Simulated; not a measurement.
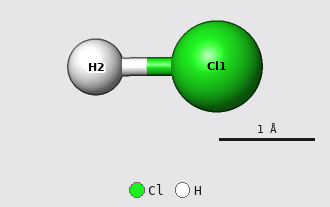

The input geometry (ball-and-stick view, seen on its broad side; atoms are numbered from 1 in the order of the input).

Run report: HCl, single-point calculation

HCl, computed with RKS r2SCAN-D4/def2-TZVPP.

The geometry comes from this level: PBE0-D4/def2-TZVP.

**Input file**
```yaml
crystal:
  periodic: [false, false, false]
  atoms:
    - {symbol: Cl, position_ang: [1.531402, 0.940468, 2.263382]}
    - {symbol: H, position_ang: [2.189006, 1.966456, 2.651204]}
basis:
  gaussian: {orbitals: def2-TZVPP}
hamiltonian: {xc: r2scan, dispersion: d4}
```

Machine: 4 threads of Arm Neoverse N1, 23 GiB of memory available, shared host.

Command:
```bash
dft run in.yaml --threads 4 --pin off --events-out ev --progress --plain --max-ram 9574MiB
```

**The program's output**
```
Functional definition: r2SCAN
  name "r2SCAN"
  cite "Furness, Kaplan, Ning, Perdew & Sun, J. Phys. Chem. Lett. 11, 8208 (2020) doi:10.1021/acs.jpclett.0c02405"
  cite "Furness, Kaplan, Ning, Perdew & Sun, J. Phys. Chem. Lett. 11, 9248 (2020) doi:10.1021/acs.jpclett.0c03077"
  parent r2scan
  parameter k0 = 0.174
  parameter k1 = 0.065
  parameter a1 = 4.9479
  exchange = r2scan_x(k0 = k0, k1 = k1, a1 = a1)
  correlation = r2scan_c
353 factors; their error is unknown
mean field evaluation 1: about -12538.3825 eV, gradient 1.0e1 eV
mean field evaluation 2: about -12538.4461 eV, gradient 1.0e1 eV
mean field evaluation 4: about -12538.6310 eV, gradient 2.1e-1 eV
mean field evaluation 8: about -12538.6222 eV, gradient 6.4e-4 eV
mean field -12538.62224982 eV, -460.7858686976 hartree, gradient 3.1e-5 eV, S^2 0.000000; 0 other end points of the search recorded, 0 dependent functions left out
reference -12538.62225515 eV, -460.7858688934 hartree; 9, 9 occupied and 47, 47 virtual orbitals, 353 factors
Total energy: -12538.62352110 eV, -460.7859154162 hartree
```

**Summary**

```csv
quantity,value
outcome,converged
total energy,−12538.6235 eV
mean-field energy,−12538.6223 eV
dispersion energy,−0.0013 eV
SCF solution under orbital rotations,stable
wall time,0.75 s (CPU time 1.4 s)
peak memory,0.46 GiB
```
